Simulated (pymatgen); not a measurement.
# Reading strain from powder lines: BaMg₂

BaMg₂, hexagonal, space group P6₃/mmc (No. 194), with a = 6.670 Å and c = 10.602 Å. Kinematic patterns for Cu Kα radiation (1.5418 Å), computed for this cell and for copies with all axes scaled by −2.0 % and −1.0 %.

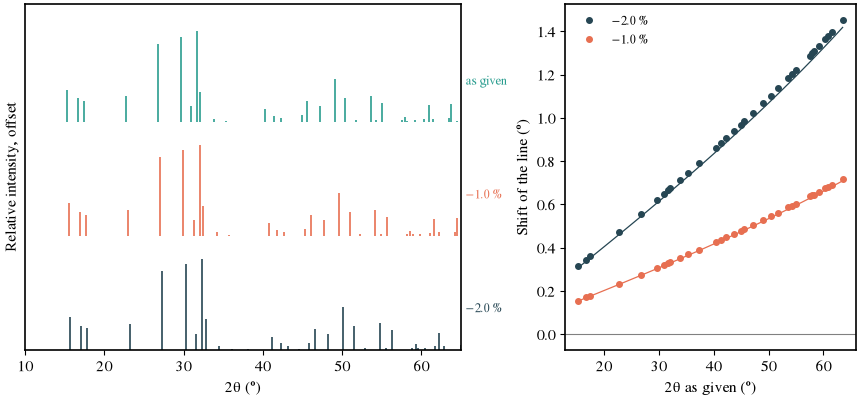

When every axis shrinks by 2.0 %, (100) at 15.34° moves by 0.31° and (107) at 63.50° by 1.45°. Differentiating Bragg's law gives Δ(2θ) = −2 tan θ · Δd/d (the curves on the right), so the same strain shifts lines at high angles most. That's why lattice constants are best taken from them.

Wall times of the underlying runs (pymatgen, X-ray powder pattern, BaMg2): 3 runs, 1.3 s each, on 1 thread of Arm Neoverse V2, shared host.
